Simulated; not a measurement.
**Run report: GdAgSe₂, single-point calculation**

System: GdAgSe₂ (4 atoms in the cell).
Method: DFT PBEsol+U, scalar-relativistic, plane waves, PAW, Ueff = 6 eV on Gd f, spin-polarised.

The structure derives from a Materials Project entry. Figures and captions count atoms from 1; the log counts them from 0 in places.

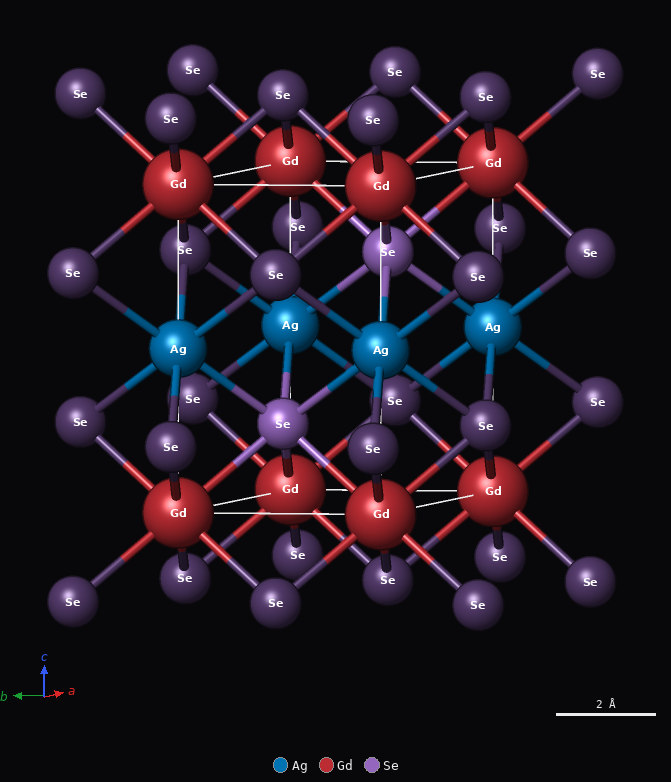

**Figure 1.** The input geometry (ball-and-stick view of the cell of the calculation, seen at an oblique angle; neighbours outside the cell are drawn fainter). An atom can appear more than once, as a periodic image. Near neighbours in the periodic cell (some may lie outside the picture): Ag has 6 Se at 2.92 Å; Gd has 6 Se at 2.91 Å; Se has 3 Ag at 2.92 Å and 3 Gd at 2.91 Å.

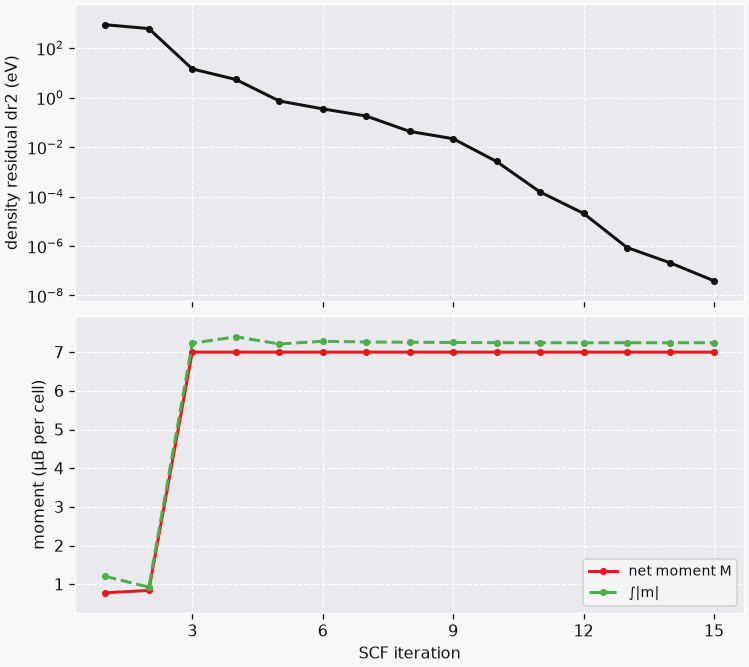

**Figure 2.** Convergence of the self-consistent field: density residual dr2 and magnetic moment against the SCF iteration. The residual falls at every step. The net moment goes from 0.8 to 7.0 μB per cell.

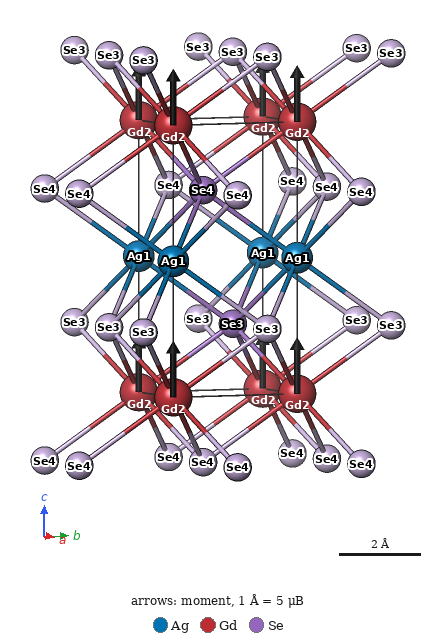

**Figure 3.** Magnetic moments of the sites as black arrows (ball-and-stick view of the cell of the calculation, seen at an oblique angle; neighbours outside the cell are drawn fainter; atoms are numbered from 1 in the order of the input); small moments hardly show. The run is collinear, so the axis drawn is arbitrary. Site moments: Gd2 (7.01 μB). They are counted near the atoms and needn't add up to the moment of the cell.

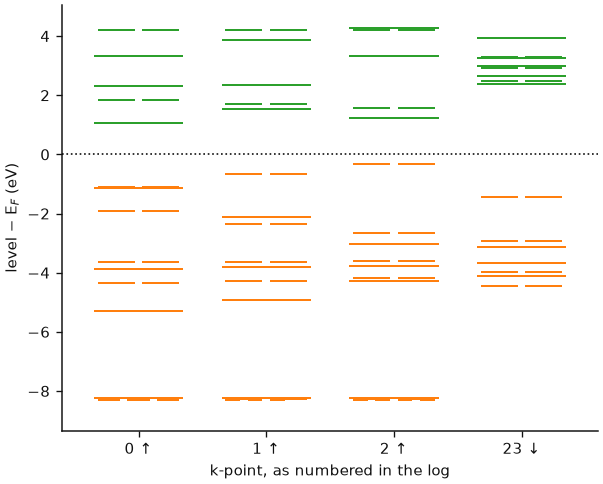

**Figure 4.** Kohn–Sham levels near the Fermi level (dotted) at the few k-points that the log prints; levels within 0.02 eV of each other stand side by side. Among these points the highest filled and lowest empty levels are 1.40 eV apart; the gap on the full mesh, 0.68 eV, has an edge at a point that isn't printed.

These pictures come from the run below.

Input file
```yaml
crystal:
  lattice:
    - [4.11690067, 0.0, 0.0]
    - [-2.05845034, 3.56534057, 0.0]
    - [0.0, 0.0, 6.72796251]
  atoms:
    - { symbol: Ag, position: [0.0, 0.0, 0.5] }
    - { symbol: Gd, position: [0.0, 0.0, 0.0], spin: 7.0 }
    - { symbol: Se, position: [0.3333333333, 0.6666666667, 0.2490769] }
    - { symbol: Se, position: [0.6666666667, 0.3333333333, 0.7509231] }
basis:
  ecutwfc: 420
kpoints:
  mp_grid: { grid: [6, 6, 4] }
hamiltonian:
  xc: pbesol
  hubbard: { sites: [{ species: Gd, l: f, u_eff: 6.0 }] }
scf:
  occupations: { method: gaussian, width: 0.1 }
  lower_state_search: "off"
output:
  forces: true
  stress: true
  eigenvalues: true
  populations: true
  hubbard: { sites: [{ species: Gd, l: f }] }
magnetization:
  spin_polarized: true
```

Run as:
```bash
dft run input.yaml --threads 8 --pin off --max-ram 14336MiB --backend cpu --events-out ev --progress --plain --runs-dir out
```

Log
```
Ag: projections on atomic orbitals take those of the free atom [Ar 3d10] 4s2 4p6 4d10 5s1, of charge +0.00 (hamiltonian.pseudopotentials.projection_atoms); the dataset's partial waves leave at most 1.2e-5 of an orbital's norm unspanned inside its sphere
Gd: projections on atomic orbitals take those of the free atom [Kr 4d10] 4f7 5s2 5p6 5d1 6s2, of charge +0.00 (hamiltonian.pseudopotentials.projection_atoms); the dataset's partial waves leave at most 2.5e-4 of an orbital's norm unspanned inside its sphere
Se: projections on atomic orbitals take those of the free atom [Ar] 3d10 4s2 4p4, of charge +0.00 (hamiltonian.pseudopotentials.projection_atoms); the dataset's partial waves leave at most 2.3e-6 of an orbital's norm unspanned inside its sphere
Engine: dft, x86_64-unknown-linux-gnu
Pseudopotentials: kind: paw
Pseudopotential: Ag, paw, valence charge 19, recommended cutoff 420 eV (normal), Ag.paw
Pseudopotential: Gd, paw, valence charge 18, recommended cutoff 420 eV (normal), Gd.paw
Pseudopotential: Se, paw, valence charge 16, recommended cutoff 420 eV (normal), Se.paw
Functional definition: PBEsol
  exchange = pbesol_x
  correlation = pbesol_c
Crystal: 4 atoms, lattice volume = 98.754 Å³
Basis set: ecut = 420 eV, 1943 PW (Γ), exchange–correlation on 60×60×90 points (8 copies of the dense FFT grid, shifted against one another)
Bands: 46, of which v1, the nominal top of the filled ones, is band 35 counted from 1 (34 counted from 0)
Symmetry: 12 space group operations
Space group: P-3m1 (ITA 164), of the structure as read, at distance tolerance 4.6e-5 Å
Magnetic group: BNS 164.85 (UNI 1315), of the structure as read, at distance tolerance 4.6e-5 Å
k-points: 24 of 144
Non-local potential: Ag, projectors of the file, l = 0: 3, l = 1: 2, l = 2: 2, l = 3: 1
Non-local potential: Gd, projectors of the file, l = 0: 3, l = 1: 2, l = 2: 2, l = 3: 3
Non-local potential: Se, projectors of the file, l = 0: 2, l = 1: 2, l = 2: 3, l = 3: 1
PAW form: soft (Blöchl's): semilocal exchange-correlation on the pseudo side does not see the compensation charge
PAW frozen core: Ag, regenerated for the run's functional, and the local potential with it (the file was generated under x = pbe(κ = 0.804, μ = 0.2195149727645171), c = pbe(β = 0.06672455060314922))
PAW frozen core: Gd, regenerated for the run's functional, and the local potential with it (the file was generated under x = pbe(κ = 0.804, μ = 0.2195149727645171), c = pbe(β = 0.06672455060314922))
PAW frozen core: Se, regenerated for the run's functional, and the local potential with it (the file was generated under x = pbe(κ = 0.804, μ = 0.2195149727645171), c = pbe(β = 0.06672455060314922))
PAW one-centre angular grid: Ag, 590 points (default); XC on 64 Gauss nodes
PAW one-centre angular grid: Gd, 590 points (default); XC on 64 Gauss nodes
PAW one-centre angular grid: Se, 590 points (default); XC on 64 Gauss nodes
Initial density: superposition of atomic densities (chi_scale 0.1, normalization cell, long waves kept (reshape's long-wave potential 0.09 eV rms))
Starting moments: Σ|m| = 7 μB on 1 of 4 sites
Initial wavefunctions: pseudopotential atomic-orbital guess
Functional: x = pbesol(κ = 0.804, μ = 0.12345679012345678), c = pbesol(β = 0.046)
SCF iter   1: F=—  HF=-27616.197635 eV  |F-HF|=—  |Δ(HF+E_count)|=         —  Δρ=5.03e-1 (↑2.20e-1 ↓5.03e-1)  dr2=8.81e2  dr2_m=2.55e1  M=0.780 μB ∫|m|=1.205 μB  β_m=0.30  ethr=3.10e-3  ⟨swp⟩=5.7  Hψ=7297  notcnv=0  defer=2
preconditioner: auto → Kerker (q_TF=auto, 2.570 Å⁻¹)  [metal: Δε(μ)=0.002 eV  Ē_g=9.318 eV  σ=0.100 eV  W_gap=0.01  n_scr=34 (ndim 8)  ℏωp=22.4 eV  f_vac=0.015  D(μ)=7.99/eV (n_scr^D=98)]
spin=Collinear: Kerker preconditioning applied to the charge; magnetization (m = ρ↑ − ρ↓) channel mixes plain (no charge-response kernel on spin).
SCF iter   2: F=—  HF=-27687.383607 eV  |F-HF|=—  |Δ(HF+E_count)|=    7.12e1  Δρ=5.00e-1 (↑5.00e-1 ↓2.98e-1)  dr2=6.18e2  dr2_m=1.12e1  M=0.842 μB ∫|m|=0.926 μB  β_m=0.30  ethr=3.10e-3  ⟨swp⟩=9.4  Hψ=7911  notcnv=0  defer=190
SCF iter   3: F=—  HF=-27602.009772 eV  |F-HF|=—  |Δ(HF+E_count)|=    8.54e1  Δρ=2.66e-1 (↑1.73e-1 ↓2.66e-1)  dr2=1.44e1  dr2_m=4.16e1  M=7.000 μB ∫|m|=7.229 μB  β_m=1.00  ethr=3.10e-3  ⟨swp⟩=5.2  Hψ=6686  notcnv=0  defer=141
SCF iter   4: F=—  HF=-27591.245393 eV  |F-HF|=—  |Δ(HF+E_count)|=    1.08e1  Δρ=5.97e-2 (↑2.90e-2 ↓5.97e-2)  dr2=5.41e0  dr2_m=5.97e-1  M=7.000 μB ∫|m|=7.397 μB  β_m=1.00  ethr=3.10e-3  ⟨swp⟩=4.1  Hψ=6099  notcnv=0  defer=151
SCF iter   5: F=—  HF=-27596.128201 eV  |F-HF|=—  |Δ(HF+E_count)|=    4.88e0  Δρ=1.29e-2 (↑1.23e-2 ↓1.29e-2)  dr2=7.31e-1  dr2_m=1.35e-2  M=7.000 μB ∫|m|=7.211 μB  β_m=0.30  ethr=3.10e-3  ⟨swp⟩=4.3  Hψ=5727  notcnv=0  defer=205
Mixer restart at iter 5: flushing history
spin-set hold released at iteration 5 (site moments contracting): the magnetisation degrees of freedom join the quasi-Newton model from the next iteration; the mixer history was flushed
SCF iter   6: F=—  HF=-27599.797178 eV  |F-HF|=—  |Δ(HF+E_count)|=    3.67e0  Δρ=9.92e-3 (↑7.27e-3 ↓9.92e-3)  dr2=3.50e-1  dr2_m=6.28e-3  M=7.000 μB ∫|m|=7.280 μB  β_m=0.63  ethr=1.06e-3  ⟨swp⟩=3.7  Hψ=4429  notcnv=0  defer=115
SCF iter   7: F=—  HF=-27603.230335 eV  |F-HF|=—  |Δ(HF+E_count)|=    3.43e0  Δρ=6.46e-3 (↑4.68e-3 ↓6.46e-3)  dr2=1.80e-1  dr2_m=1.38e-3  M=7.000 μB ∫|m|=7.262 μB  β_m=0.54  ethr=5.08e-4  ⟨swp⟩=3.2  Hψ=4055  notcnv=0  defer=113
SCF iter   8: F=—  HF=-27603.096198 eV  |F-HF|=—  |Δ(HF+E_count)|=   1.34e-1  Δρ=2.88e-3 (↑2.11e-3 ↓2.88e-3)  dr2=4.30e-2  dr2_m=3.44e-3  M=7.000 μB ∫|m|=7.255 μB  β_m=0.69  ethr=2.61e-4  ⟨swp⟩=3.6  Hψ=4231  notcnv=0  defer=112
SCF iter   9: F=—  HF=-27603.093518 eV  |F-HF|=—  |Δ(HF+E_count)|=   2.68e-3  Δρ=1.26e-3 (↑1.18e-3 ↓1.26e-3)  dr2=2.18e-2  dr2_m=3.46e-4  M=7.000 μB ∫|m|=7.250 μB  β_m=0.84  ethr=6.23e-5  ⟨swp⟩=2.0  Hψ=2601  notcnv=0  defer=112
SCF iter  10: F=—  HF=-27603.091288 eV  |F-HF|=—  |Δ(HF+E_count)|=   2.23e-3  Δρ=5.55e-4 (↑5.55e-4 ↓3.52e-4)  dr2=2.61e-3  dr2_m=6.39e-5  M=7.000 μB ∫|m|=7.244 μB  β_m=0.92  ethr=3.16e-5  ⟨swp⟩=2.0  Hψ=2961  notcnv=0  defer=112
SCF iter  11: F=—  HF=-27603.091197 eV  |F-HF|=—  |Δ(HF+E_count)|=   9.17e-5  Δρ=1.51e-4 (↑1.35e-4 ↓1.51e-4)  dr2=1.53e-4  dr2_m=1.13e-6  M=7.000 μB ∫|m|=7.243 μB  β_m=0.93  ethr=3.78e-6  ⟨swp⟩=2.0  Hψ=2615  notcnv=0  defer=112
SCF iter  12: F=—  HF=-27603.091156 eV  |F-HF|=—  |Δ(HF+E_count)|=   4.10e-5  Δρ=7.28e-5 (↑6.95e-5 ↓7.28e-5)  dr2=2.09e-5  dr2_m=3.74e-8  M=7.000 μB ∫|m|=7.243 μB  β_m=0.89  ethr=2.21e-7  ⟨swp⟩=2.0  Hψ=3751  notcnv=0  defer=112
SCF iter  13: F=—  HF=-27603.091164 eV  |F-HF|=—  |Δ(HF+E_count)|=   8.92e-6  Δρ=1.73e-5 (↑1.55e-5 ↓1.73e-5)  dr2=8.71e-7  dr2_m=1.14e-8  M=7.000 μB ∫|m|=7.243 μB  β_m=0.85  ethr=3.03e-8  ⟨swp⟩=2.0  Hψ=3739  notcnv=0  defer=112
SCF iter  14: F=—  HF=-27603.091164 eV  |F-HF|=—  |Δ(HF+E_count)|=   1.27e-7  Δρ=7.74e-6 (↑7.74e-6 ↓7.40e-6)  dr2=2.07e-7  dr2_m=2.47e-9  M=7.000 μB ∫|m|=7.243 μB  β_m=0.83  ethr=1.26e-9  ⟨swp⟩=2.0  Hψ=3704  notcnv=0  defer=112
SCF iter  15: F=-27603.091164 eV  HF=-27603.091164 eV  |F-HF|=1.85e-8  |Δ(HF+E_count)|=   3.47e-8  Δρ=2.95e-6 (↑2.95e-6 ↓2.94e-6)  dr2=3.93e-8  dr2_m=6.73e-11  M=7.000 μB ∫|m|=7.243 μB  ethr=1.45e-10  ⟨swp⟩=12.1  Hψ=11034  notcnv=0
SCF 1 converged in 15 iterations: F = -27603.091164 eV  dr2 = 3.93e-8
  greatest PAW one-centre occupation: 1.001 electrons in one spin orbital (limit 2), on the Ag atom at site 0 (counted from 0), in its partial waves of l = 0
SCF converged after 15 iterations
Magnetization: 7.0000 μB (38.0000 up, 31.0000 down)
Absolute magnetization: 7.2376 μB (∫|ρ↑−ρ↓|, with the PAW one-centre terms)
Spin contamination: 0.0141 ħ² per cell (⟨S²⟩ above its minimum at these occupations)
Per-site moments (μB) at R_I (Å): [(-0.011100891278626079, 1.2026088586218528), (7.012928253443813, 1.1996491829241018), (-0.04327569103650442, 1.1996491829241018), (-0.04327569103650409, 1.1996491829241018)]
Free energy (F): -27603.091164 eV
Harris-Foulkes:  -27603.091164 eV  (|F-HF|=1.85e-8)
Internal energy: -27603.091164 eV  (E = F + TS)
E sigma→0 (E₀):  -27603.091164 eV
Fermi energy:    10.956202 eV
--- Per-component energies (eV) ---
  E_band       = -1098.707984
  E_kinetic    = 1168.882792
  E_local      = -9525.308708  (includes V_loc(G=0)·N_el)
  E_nonlocal   = -811.645709
  E_hartree    = 4427.798340
  E_xc         = -621.857804
  E_vxc        = -682.712733  (∫ρ·V_xc dr)
  E_hubbard    = 0.111402  (on-site DFT+U / exact-exchange correction)
  E_vhub       = -20.872988  (the Hubbard potential's part of the band-sum identity)
  E_paw        = -13917.880865  (= ΣΔE_a)
  E_vpaw       = -82.647240  (= ΣTr[D̂ρ^β])
  E_aug_tail   = -0.000923  (compensation charges beyond the density's cutoff)
  E_ewald      = -8326.190500
  E_core_change = 3.000811  (= ΣΔE_core)
  E_smearing   = -0.000000  (= −TS)
  E_closure    = -0.000000  (closes the sum)
  Σ components = -27603.091164   (vs F -27603.091164, Δ=0.00e0)
--- Forces (eV/Å), atoms counted from 1 ---
  atom   1  Ag     0.00000000     0.00000000     0.00000000
  atom   2  Gd     0.00000000     0.00000000     0.00000000
  atom   3  Se     0.00000000     0.00000000     0.06924571
  atom   4  Se    -0.00000000     0.00000000    -0.06924571
  max |Σ_I F_I| component: 2.63e-31 eV/Å
--- Stress (GPa, compression-positive) ---
       -2.883022      -0.000000      -0.000000
       -0.000000      -2.883022      -0.000000
       -0.000000      -0.000000      -3.461227
  P = ⅓ Tr σ = -3.0758 GPa (-30.758 kbar)
--- Band table (eV; the first three rows and the last of 48) ---
  k-point 0 ↑: bands = ["-80.1187", "-43.7115", "-43.6253", "-43.6253", "-36.3832", "-36.3832", "-36.3831", "-36.3831", "-36.3815", "-36.3814", "-36.3747", "-36.3747", "-36.3747", "-36.3747", "-34.6282", "-12.0510", "-11.9184", "-11.9184", "-2.2821", "-1.4045", "2.6551", "2.6587", "2.6587", "2.6855", "2.6881", "2.6881", "2.7083", "5.6788", "6.5977", "6.5977", "7.0737", "7.3274", "7.3274", "9.0296", "9.0296", "9.8330", "9.8732", "9.8732", "12.0213", "12.8134", "12.8134", "13.2633", "14.2818", "15.1780", "15.1780", "17.4718"]
  k-point 1 ↑: bands = ["-80.1187", "-43.7115", "-43.6253", "-43.6253", "-36.3832", "-36.3832", "-36.3831", "-36.3831", "-36.3815", "-36.3814", "-36.3747", "-36.3747", "-36.3747", "-36.3747", "-34.6281", "-12.0524", "-11.9184", "-11.9184", "-2.1778", "-1.5386", "2.6536", "2.6581", "2.6581", "2.6731", "2.6877", "2.6877", "2.7083", "6.0417", "6.6798", "6.6798", "7.1458", "7.3361", "7.3361", "8.6087", "8.6087", "8.8586", "10.3045", "10.3045", "12.5083", "12.6690", "12.6690", "13.2942", "14.8404", "15.1571", "15.1571", "17.6523"]
  k-point 2 ↑: bands = ["-80.1187", "-43.7115", "-43.6253", "-43.6253", "-36.3832", "-36.3832", "-36.3831", "-36.3831", "-36.3814", "-36.3814", "-36.3747", "-36.3747", "-36.3747", "-36.3747", "-34.6281", "-12.0538", "-11.9184", "-11.9184", "-1.9897", "-1.7557", "2.6510", "2.6575", "2.6575", "2.6629", "2.6872", "2.6872", "2.7083", "6.6632", "6.7787", "6.7787", "7.1740", "7.3459", "7.3459", "7.9261", "8.3030", "8.3030", "10.6187", "10.6187", "12.2015", "12.5133", "12.5133", "14.2783", "15.1522", "15.1522", "15.2384", "16.7224"]
  k-point 23 ↓: bands = ["-80.1268", "-43.7200", "-43.6340", "-43.6340", "-36.3908", "-36.3905", "-36.3905", "-36.3905", "-36.3887", "-36.3887", "-36.3823", "-36.3823", "-36.3823", "-36.3823", "-31.5390", "-9.8524", "-9.8524", "-9.7669", "-1.4662", "-1.4662", "6.5121", "6.5121", "6.8421", "6.9664", "6.9664", "7.2706", "7.8123", "8.0387", "8.0387", "9.5104", "9.5104", "13.3412", "13.4562", "13.4562", "13.5988", "13.8942", "13.8942", "13.9377", "14.2087", "14.2380", "14.2380", "14.8857", "16.5091", "16.5091", "17.2265", "17.2265"]
Occupation matrices written to [file]
--- Löwdin populations: 4 sites ---
  site symbol       q [e]    m [muB]
     0     Ag     18.4388    -0.0096
     1     Gd     17.5079     7.1197
     2     Se     16.4530    -0.0572
     3     Se     16.4530    -0.0572
  spilling = 0.002135 (of n_electrons = 69.000000)
--- Occupation matrices: 1 shell (run DFT+U table (all-electron-ortho-atomic); ε = 6.69e-5) ---
  Gd1 f_4F: site group D3d (-3m)
  Gd1 f_4F up     Tr n = 6.9973  λ = 0.999 0.999 0.999 1.000 1.000 1.000 1.000  [3× z3 0.25 Eu(0.67) | x(x2-3y2) 1.00 A1u(1.00) | 3× y(3x2-y2) 0.25 Eu(0.67)]
  Gd1 f_4F dn     Tr n = 0.0347  λ = 0.000 0.003 0.003 0.003 0.008 0.008 0.010  [z3 0.52 A2u(1.00) | 2× xz2 0.41 Eu(1.00) | x(x2-3y2) 1.00 A1u(1.00) | 2× z(x2-y2) 0.41 Eu(1.00) | y(3x2-y2) 0.52 A2u(1.00)]
  Tr n, λ and their labels are of the run-group-symmetrised matrices; stabiliser: 12 of 24 elements of G0×{1,Θ} (closed), max defect 4.3e-15 at τ = 1.4e-5
```

File populations.tsv
```
# site	symbol	l	j	q_up	q_dn
# orbitals = lowdin
# n_electrons = 69.000000
# spilling = 0.002135
# projection_atom_Ag: [Ar 3d10] 4s2 4p6 4d10 5s1
# projection_atom_Gd: [Kr 4d10] 4f7 5s2 5p6 5d1 6s2
# projection_atom_Se: [Ar] 3d10 4s2 4p4
0	Ag	0_4S	-	0.996877	0.996827
0	Ag	0_5S	-	0.278403	0.280845
0	Ag	1_4P	-	2.998448	2.998424
0	Ag	2_4D	-	4.940883	4.948102
1	Gd	0_5S	-	0.990533	0.992676
1	Gd	0_6S	-	0.247102	0.231747
1	Gd	1_5P	-	2.996412	2.994030
1	Gd	2_5D	-	1.081828	0.934442
1	Gd	3_4F	-	6.997908	0.041225
2	Se	0_4S	-	0.887121	0.887376
2	Se	1_4P	-	2.310814	2.367812
2	Se	2_3D	-	4.999943	4.999936
3	Se	0_4S	-	0.887121	0.887376
3	Se	1_4P	-	2.310814	2.367812
3	Se	2_3D	-	4.999943	4.999936
```

Key numbers

- outcome: converged
- space group (tolerance 0.01 Å): P-3m1 (164)
- electrons treated: 69
- free energy: −27603.0912 eV
- Fermi energy: 10.956 eV
- gap on the k-point mesh: 0.68 eV
- net moment of the cell: 7.00 μB
- integrated absolute moment: 7.24 μB
- pressure: −3.08 GPa
- largest force (length of the vector): 0.069 eV/Å
- hardware: 8 threads of Intel Xeon (Sapphire Rapids), 32 GiB of memory available, shared host
- wall time: 3 s (CPU time 18 s)
- peak memory: 0.82 GiB

The electronic state found may not be the lowest one. DFT+U on an f shell has many self-consistent states, and spin–orbit coupling is left out here.
